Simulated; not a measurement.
# The band structure of Li with displaced atoms

Li (space group Im3̄m) with its atoms displaced at random by 0.08 Å (root mean square). The shading is the changed cell's spectral weight at each wave vector k of the small cell; thin lines are the bands of the unchanged one, joined by number, so that crossings can look like narrow gaps. For this picture levels are drawn 200 meV wide (full width at half height); dark means much weight. Taken from an r²SCAN calculation by the program (a plane-wave cutoff of 500 eV and 4 × 4 × 4 k-points). Zero is the Fermi level.

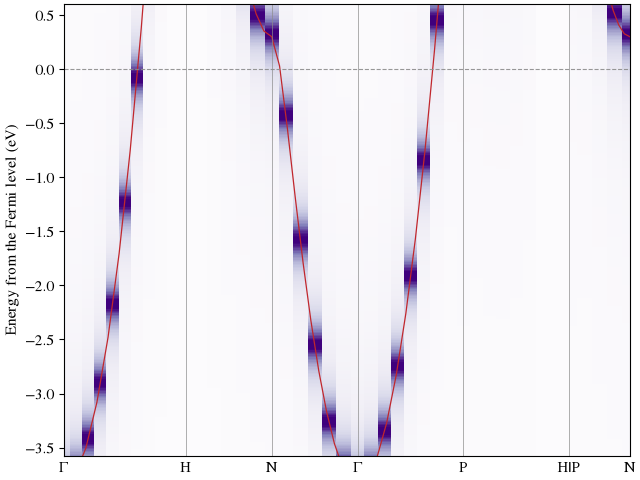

Below the Fermi level, down to −3.6 eV, 77 % of the weight still sits in levels that hold at least 0.8 of a state (levels at one energy counted together); 18 % is spread over levels that hold less than half. The filled bands survive the displacements largely unbroken. One set of positions of 27 atoms is shown; an average over many would turn the separate levels into smooth, broadened bands. Spin–orbit coupling is left out.

Wall times of the underlying runs (r2SCAN, Li, cutoff 500 eV), all on 4 threads of Arm Neoverse N1, shared host:

| run | atoms | k-mesh | dense mesh | wall time |
| --- | --- | --- | --- | --- |
| SCF, states at listed k-points and DOS | 27 | 4×4×4 | – | 5.7 min |
| SCF, bands and DOS | 1 | 16×16×16 | 22×22×22 | 4.7 s |
